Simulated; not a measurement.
# How high a cutoff does the level of Bi_Se in Li2Se (Fm-3m) need?

Aim: the (0/−1) level of Bi_Se in Li2Se (Fm-3m) as a function of the plane-wave cutoff, with the cost of each choice. The model is a cell of 48 host atoms with 1 Se taken out and 1 Bi put in; the atoms are relaxed once and then held.

Calculated with an electronic-structure code; plane-wave PAW DFT; relaxations with PBE, then single points with PBE, on supercells at fixed charge in a uniform background.

## Step 1: The starting structure

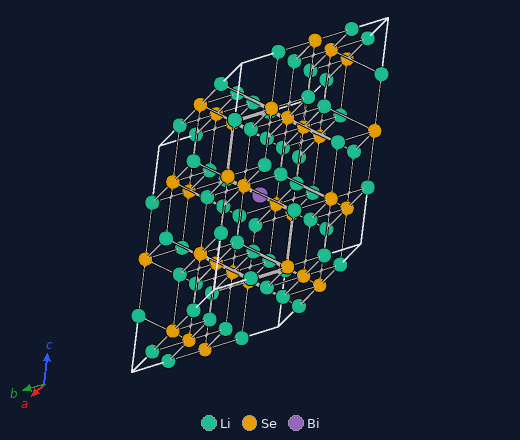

The starting structure, seen from a free direction (lithium teal, selenium orange, bismuth purple). Some periodic images of atoms are drawn too.

The cell holds 48 atoms: 32 Li, 15 Se and 1 Bi. Its edges and angles: a = 10.404 Å, b = 10.404 Å, c = 10.404 Å, α = 109.5°, β = 109.5°, γ = 109.5°. It derives from Li2Se (space group Fm-3m). Nearest the centre at fractional (0.500, 0.250, 0.250): Bi42 at 0.00 Å, Li25 at 2.60 Å, Li22 at 2.60 Å, Li26 at 2.60 Å, Li11 at 2.60 Å, Li10 at 2.60 Å, Li5 at 2.60 Å, Li31 at 2.60 Å. The cell carries charge −1.

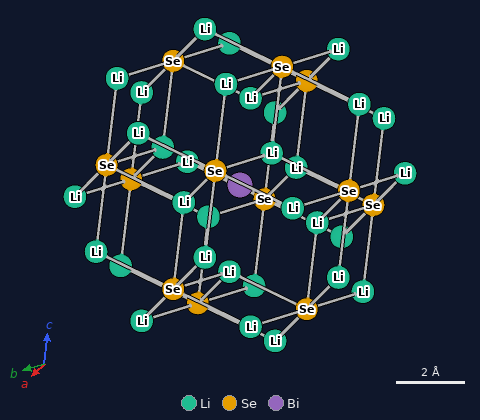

The atoms within 5 Å of the centre.

Known beforehand: the electronic dielectric constant, 4.40, and the static one, 8.24, computed on the host (DFPT, PBEsol).

The cell's shortest repeat is 10.4 Å.

## Step 2: Relaxing both charge states, PBE

The study needs fixed structures, so each charge is relaxed once, at the zone centre alone, from small random displacements that break the symmetry of the site.

File qm1.relax/input.yaml:

```yaml
crystal:
  lattice:
    - [-6.00652485, 6.00652485, 6.00652485]
    - [6.00652485, -6.00652485, 6.00652485]
    - [6.00652485, 6.00652485, -6.00652485]
  atoms:
    - { symbol: Li, position: [0.0, 0.0, 0.25] }
    - { symbol: Li, position: [0.0, 0.25, 0.0] }
    - { symbol: Li, position: [0.0, 0.5, 0.75] }
    - { symbol: Li, position: [0.0, 0.75, 0.5] }
    - { symbol: Li, position: [0.25, 0.0, 0.0] }
    - { symbol: Li, position: [0.25, 0.25, 0.75] }
    - { symbol: Li, position: [0.25, 0.5, 0.5] }
    - { symbol: Li, position: [0.25, 0.75, 0.25] }
    - { symbol: Li, position: [0.5, 0.0, 0.75] }
    - { symbol: Li, position: [0.5, 0.25, 0.5] }
    - { symbol: Li, position: [0.5, 0.5, 0.25] }
    - { symbol: Li, position: [0.5, 0.75, 0.0] }
    - { symbol: Li, position: [0.75, 0.0, 0.5] }
    - { symbol: Li, position: [0.75, 0.25, 0.25] }
    - { symbol: Li, position: [0.75, 0.5, 0.0] }
    - { symbol: Li, position: [0.75, 0.75, 0.75] }
    - { symbol: Li, position: [0.0, 0.0, 0.75] }
    - { symbol: Li, position: [0.0, 0.25, 0.5] }
    - { symbol: Li, position: [0.0, 0.5, 0.25] }
    - { symbol: Li, position: [0.0, 0.75, 0.0] }
    - { symbol: Li, position: [0.25, 0.0, 0.5] }
    - { symbol: Li, position: [0.25, 0.25, 0.25] }
    - { symbol: Li, position: [0.25, 0.5, 0.0] }
    - { symbol: Li, position: [0.25, 0.75, 0.75] }
    - { symbol: Li, position: [0.5, 0.0, 0.25] }
    - { symbol: Li, position: [0.5, 0.25, 0.0] }
    - { symbol: Li, position: [0.5, 0.5, 0.75] }
    - { symbol: Li, position: [0.5, 0.75, 0.5] }
    - { symbol: Li, position: [0.75, 0.0, 0.0] }
    - { symbol: Li, position: [0.75, 0.25, 0.75] }
    - { symbol: Li, position: [0.75, 0.5, 0.5] }
    - { symbol: Li, position: [0.75, 0.75, 0.25] }
    - { symbol: Se, position: [0.0, 0.0, 0.0] }
    - { symbol: Se, position: [0.0, 0.25, 0.75] }
    - { symbol: Se, position: [0.0, 0.5, 0.5] }
    - { symbol: Se, position: [0.0, 0.75, 0.25] }
    - { symbol: Se, position: [0.25, 0.0, 0.75] }
    - { symbol: Se, position: [0.25, 0.25, 0.5] }
    - { symbol: Se, position: [0.25, 0.5, 0.25] }
    - { symbol: Se, position: [0.25, 0.75, 0.0] }
    - { symbol: Se, position: [0.5, 0.0, 0.5] }
    - { symbol: Se, position: [0.5, 0.25, 0.25] }
    - { symbol: Se, position: [0.5, 0.5, 0.0] }
    - { symbol: Se, position: [0.5, 0.75, 0.75] }
    - { symbol: Se, position: [0.75, 0.0, 0.25] }
    - { symbol: Se, position: [0.75, 0.25, 0.0] }
    - { symbol: Se, position: [0.75, 0.5, 0.75] }
    - { symbol: Se, position: [0.75, 0.75, 0.5] }
  supercell: [1, 1, 1]
  defects: [{ substitution: { at: 41, symbol: Bi } }]
total_charge: -1
basis:
  ecutwfc: 420
  xc_grid: 2
hamiltonian:
  xc: pbe
  pseudopotentials: { kind: paw, paw: { folder: soft_1 } }
kpoints:
  mp_grid: { grid: [1, 1, 1] }
scf:
  occupations: { method: fixed }
  max_iter: 80
output:
  forces: true
  charged_corrections:
    epsilon: 4.4
    static_epsilon: 8.24
    defect_position: [0.5, 0.25, 0.25]
relax:
  f_tol: 0.02
  max_steps: 60
  random_displacement: { amplitude: 0.05, seed: 6280 }
checkpoint:
  write: "../qm1.relax.run"
  compress: false
  write_wavefunctions: true
  write_every: 100000
```

On the command line:

```
$ dft run input.yaml --threads 8 --pin off --max-ram 17899MiB --backend cpu --events-out ev --progress --plain --runs-dir out
```

Numbers of over 12 decimals in the logs are rounded to 6 here.

The log of the run:

```text
[... repeated set-up lines and file paths are left out, and long positions are rounded to six places ...]
Engine: dft, x86_64-unknown-linux-gnu
Pseudopotentials: kind: paw
Pseudopotential: Li, paw, valence charge 3, recommended cutoff 420 eV (normal), soft_1/Li.paw
Pseudopotential: Se, paw, valence charge 16, recommended cutoff 420 eV (normal), soft_1/Se.paw
Pseudopotential: Bi, paw, valence charge 15, recommended cutoff 420 eV (normal), soft_1/Bi.paw
Functional definition: PBE
  parameter kappa = 0.804
  parameter beta = 0.066725
  exchange = pbe_x(kappa = kappa, mu = beta*pi^2/3)
  correlation = pbe_c(beta = beta)
Crystal: 48 atoms, lattice volume = 866.822 Å³
Basis set: ecut = 420 eV, 16949 PW (Γ), exchange–correlation on 144×144×144 points (8 copies of the dense FFT grid, shifted against one another)
Bands: 224, of which v1, the nominal top of the filled ones, is band 176 counted from 1 (175 counted from 0)
Symmetry: 1 space group operations
k-points: 1
Non-local potential: Li, projectors of the file, l = 0: 3, l = 1: 2, l = 2: 1
Non-local potential: Se, projectors of the file, l = 0: 2, l = 1: 2, l = 2: 3, l = 3: 1
Non-local potential: Bi, projectors of the file, l = 0: 2, l = 1: 2, l = 2: 2, l = 3: 1
PAW form: soft (Blöchl's): semilocal exchange-correlation on the pseudo side does not see the compensation charge
PAW one-centre angular grid: Li, 110 points (default); XC on 96 Gauss nodes
PAW one-centre angular grid: Se, 590 points (default); XC on 64 Gauss nodes
PAW one-centre angular grid: Bi, 590 points (default); XC on 64 Gauss nodes
Initial density: superposition of atomic densities (chi_scale 0.1, normalization cell, long waves kept (reshape's long-wave potential 0.14 eV rms))
Initial wavefunctions: pseudopotential atomic-orbital guess
Functional: x = pbe(κ = 0.804, μ = 0.219515), c = pbe(β = 0.066725)
SCF iter   1: F=—  HF=-101040.265065 eV  |F-HF|=—  |Δ(HF+E_count)|=         —  Δρ=3.33e-2  dr2=1.34e1  ethr=3.10e-3  ⟨swp⟩=5.0  Hψ=631  notcnv=0  defer=44
preconditioner: auto → Resta (q_TF=auto, 2.348 Å⁻¹)  ε∞=3.0  [insulator: Δε(μ)=2.342 eV  Ē_g=10.076 eV  n_scr=200 (ndim 8)  ℏωp=14.3 eV  f_vac=0.000  ε∞_Penn≈3.0]
SCF iter   2: F=—  HF=-101037.191635 eV  |F-HF|=—  |Δ(HF+E_count)|=    3.07e0  Δρ=1.73e-2  dr2=3.24e0  ethr=3.10e-3  ⟨swp⟩=3.0  Hψ=271  notcnv=0  defer=45
SCF iter   3: F=—  HF=-101036.670760 eV  |F-HF|=—  |Δ(HF+E_count)|=   5.21e-1  Δρ=4.13e-3  dr2=2.57e-1  ethr=9.20e-4  ⟨swp⟩=3.0  Hψ=235  notcnv=0  defer=45
SCF iter   4: F=—  HF=-101036.701592 eV  |F-HF|=—  |Δ(HF+E_count)|=   3.08e-2  Δρ=1.39e-3  dr2=3.09e-2  ethr=7.31e-5  ⟨swp⟩=2.0  Hψ=414  notcnv=0  defer=46
SCF iter   5: F=—  HF=-101036.706442 eV  |F-HF|=—  |Δ(HF+E_count)|=   4.85e-3  Δρ=5.82e-4  dr2=3.74e-3  ethr=8.77e-6  ⟨swp⟩=2.0  Hψ=358  notcnv=0  defer=46
SCF iter   6: F=—  HF=-101036.712113 eV  |F-HF|=—  |Δ(HF+E_count)|=   5.67e-3  Δρ=1.40e-4  dr2=2.90e-4  ethr=1.06e-6  ⟨swp⟩=2.0  Hψ=246  notcnv=0  defer=46
SCF iter   7: F=—  HF=-101036.712778 eV  |F-HF|=—  |Δ(HF+E_count)|=   6.65e-4  Δρ=3.71e-5  dr2=1.57e-5  ethr=8.25e-8  ⟨swp⟩=2.0  Hψ=246  notcnv=0  defer=46
SCF iter   8: F=-101036.712826 eV  HF=-101036.712826 eV  |F-HF|=6.25e-8  |Δ(HF+E_count)|=   4.73e-5  Δρ=7.29e-6  dr2=6.44e-7  ethr=2.84e-9  ⟨swp⟩=4.0  Hψ=707  notcnv=0
SCF 1 converged in 8 iterations: F = -101036.712826 eV  dr2 = 6.44e-7
[...]
relax step   1: F+E_penalty+E_count = -101036.71282575 eV  Δ(F+E_penalty+E_count) = +0.000e0 eV  max|allowed force component| = 4.380e-1 eV/Å  Δτ_max = 0.0000 Å  (8 SCF iters, dr2 threshold 1.00e-5 eV, accepted)
[...]
relax step   2: F+E_penalty+E_count = -101036.90647226 eV  Δ(F+E_penalty+E_count) = -1.936e-1 eV  max|allowed force component| = 2.887e-1 eV/Å  Δτ_max = 0.1936 Å  (6 SCF iters, dr2 threshold 1.20e-5 eV, accepted)
[...]
relax step   4: F+E_penalty+E_count = -101037.07643625 eV  Δ(F+E_penalty+E_count) = -1.658e-7 eV  max|allowed force component| = 1.912e-2 eV/Å  Δτ_max = 0.0000 Å  (3 SCF iters, accepted)
NSCF: frozen V_eff on 1 k-points
[...]
SCF converged after 3 iterations
Free energy (F): -101037.076436 eV
Harris-Foulkes:  -101037.076436 eV  (|F-HF|=3.48e-8)
Internal energy: -101037.076436 eV  (E = F + TS)
E sigma→0 (E₀):  -101037.076436 eV
Fermi energy:    4.612446 eV
--- Per-component energies (eV) ---
  E_band       = -9176.130826
  E_kinetic    = 2489.410501
  E_local      = -50744.295409  (includes V_loc(G=0)·N_el)
  E_nonlocal   = -5540.205987
  E_hartree    = 25100.978294
  E_xc         = -1744.804137
  E_vxc        = -1897.045396  (∫ρ·V_xc dr)
  E_paw        = -43391.154717  (= ΣΔE_a)
  E_vpaw       = -3685.954717  (= ΣTr[D̂ρ^β])
  E_aug_tail   = 0.003538  (compensation charges beyond the density's cutoff)
  E_ewald      = -27207.008519
  E_smearing   = -0.000000  (= −TS)
  E_closure    = 0.000000  (closes the sum)
  E_deformation_potential = -12.204775  (in the stress; not in F)
  Σ components = -101037.076436   (vs F -101037.076436, Δ=0.00e0)
--- Forces (eV/Å), atoms counted from 1 ---
  atom   1  Li     0.00105896    -0.00885569    -0.00219801
  atom   2  Li     0.00517388    -0.00532858    -0.00676171
  [... 2 atoms left out ...]
  atom   5  Li     0.00428237    -0.00137395     0.00217187
  [... 4 atoms left out ...]
  atom  10  Li    -0.00055478    -0.00452538     0.00000566
  atom  11  Li    -0.00022961    -0.00163838     0.00012733
  [... 2 atoms left out ...]
  atom  14  Li     0.00276928    -0.00038157     0.00254799
  [... 7 atoms left out ...]
  atom  22  Li    -0.00491739     0.00296376    -0.00186050
  [... 2 atoms left out ...]
  atom  25  Li     0.00339527    -0.00195957     0.00145846
  atom  26  Li     0.00196352    -0.00120314    -0.00012798
  [... 4 atoms left out ...]
  atom  31  Li    -0.00082135     0.00270313    -0.00267870
  [... 10 atoms left out ...]
  atom  42  Bi     0.00244287     0.00054662     0.00165963
  atom  43  Se     0.00478926     0.00974512    -0.01106313
  [... 5 atoms left out ...]
  max |Σ_I F_I| component: 8.99e-6 eV/Å
--- Charged-cell corrections in eV (Makov–Payne, q = -1.000 e, ε = 8.240) ---
  F (periodic)     = -101037.076436  (uncorrected; the corrections below are reported, never added to it)
  E_corr1          = +0.264698  (monopole, q²α_M/2εL)
  F Makov-Payne    = -101036.811738  (F + E_corr1; no measured alignment; for a localised charge, not one spread in a band: unchecked)
  no potential alignment in this run, which stands beside a crystal: run the host's input off dft write-host-input, and read the two finished runs by dft place-levels (neither reads a slab, a wire or a sheet, whose cell leaves a vacuum)
--- Band table (eV) ---
  k-point 0: bands = ["-42.3187", "-42.3185", "-42.3166", "-42.3165", [... 216 left out ...] "10.9444", "10.9458", "10.9474", "10.9735"]
--- Relaxed structure (4 steps of the walk, 4 accepted, 0 SCFs on fresh bases) ---
  F+E_penalty+E_count = -101037.07643625 eV   max|allowed force component| = 1.912e-2 eV/Å
  atoms:
    - { symbol: Li, position: [0.001412, 0.000170, 0.250723] }
    - { symbol: Li, position: [0.001230, 0.250852, -0.000270] }
    [... 2 atoms left out ...]
    - { symbol: Li, position: [0.243523, -0.006204, -0.006479] }
    [... 4 atoms left out ...]
    - { symbol: Li, position: [0.500563, 0.250645, 0.507135] }
    - { symbol: Li, position: [0.500344, 0.507478, 0.250454] }
    [... 2 atoms left out ...]
    - { symbol: Li, position: [0.756678, 0.250351, 0.250110] }
    [... 7 atoms left out ...]
    - { symbol: Li, position: [0.243689, 0.251182, 0.250634] }
    [... 2 atoms left out ...]
    - { symbol: Li, position: [0.500266, -0.006207, 0.250150] }
    - { symbol: Li, position: [0.500576, 0.250926, -0.006184] }
    [... 4 atoms left out ...]
    - { symbol: Li, position: [0.756764, 0.507461, 0.506778] }
    [... 10 atoms left out ...]
    - { symbol: Bi, position: [0.500045, 0.250514, 0.250178] }
    - { symbol: Se, position: [0.500440, 0.504798, -0.003424] }
    [... 5 atoms left out ...]
```

Wall time 7.7 s (8 threads of Intel Xeon at 2.60GHz (Ice Lake), shared host); peak memory 1.1 GiB.

The steps of the relaxation:

| step | energy less that of the first step (eV) | largest force component (eV/Å) |
| --- | --- | --- |
| 1 | 0.0000 | 0.4380 |
| 2 | -0.1936 | 0.2887 |
| 3 | -0.3636 | 0.0191 |
| 4 | -0.3636 | 0.0191 |

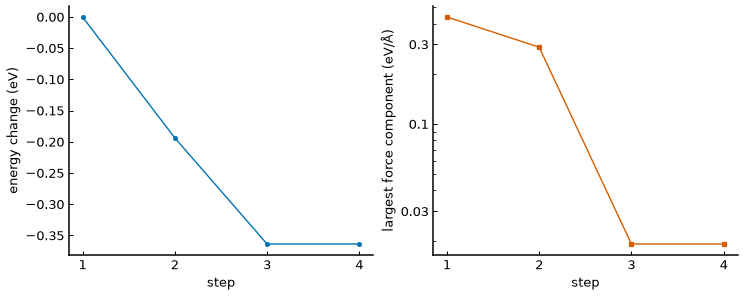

Energy and largest force along the relaxation.

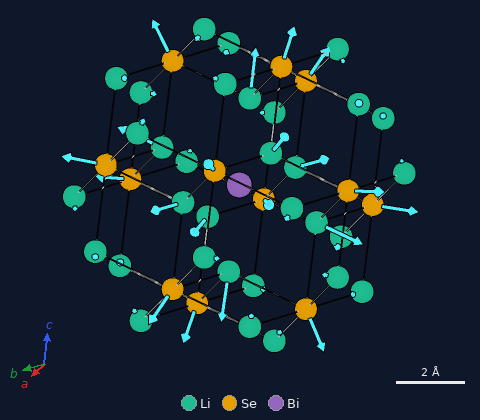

Displacements in the relaxation from the typed sites near the centre, exaggerated, the mean shift taken out; the longest in the cell stands for 0.07 Å.

The atoms that moved most (Å, from the sites as typed, ahead of the random displacement, the mean shift of all atoms taken out):

| atom | dx | dy | dz | length |
| --- | --- | --- | --- | --- |
| Li22 | 0.044 | -0.041 | -0.039 | 0.072 |
| Li25 | -0.043 | 0.040 | -0.041 | 0.072 |
| Li5 | -0.042 | -0.040 | -0.042 | 0.071 |
| Li10 | 0.039 | 0.043 | -0.040 | 0.070 |
| Li11 | 0.041 | -0.040 | 0.040 | 0.070 |
| Li26 | -0.040 | -0.039 | 0.042 | 0.069 |
| Li14 | -0.042 | 0.039 | 0.037 | 0.068 |
| Li31 | 0.040 | 0.037 | 0.040 | 0.068 |

Neighbours of Bi42 at the end:

| atom | distance (Å) |
| --- | --- |
| Li5 | 2.670 |
| Li26 | 2.670 |
| Li14 | 2.671 |
| Li22 | 2.671 |
| Li10 | 2.671 |
| Li31 | 2.671 |
| Li11 | 2.671 |
| Li25 | 2.671 |

| charge | moment set (μB) | steps | largest displacement (Å) | time |
| --- | --- | --- | --- | --- |
| −1 | 0 | 4 | 0.07 | 7.7 s |
| 0 | 1 | 8 | 0.19 | 34 s |

The relaxation ends 7.6 meV an atom lower than the displaced start, with a largest force component of 0.019 eV/Å.

(Continued in part 2 of 2.)

[Logs are printed without paths, hosts, clocks, repeated set-up lines and the standing remarks that a program may print on its own settings, such as how far it seeks lower states.]

[Hosts, paths, dates, database ids (printed as entryN), source tags and the programs' standing remarks are cut or masked in the printed files.]

[Where a table of states has a column of steps, it counts the stored structures, which are thinned; the runs took as many ionic steps or more.]

[For some hosts the program warned that the k-mesh of the response run may be too coarse for force constants and the static dielectric constant; such warnings are not shown here.]
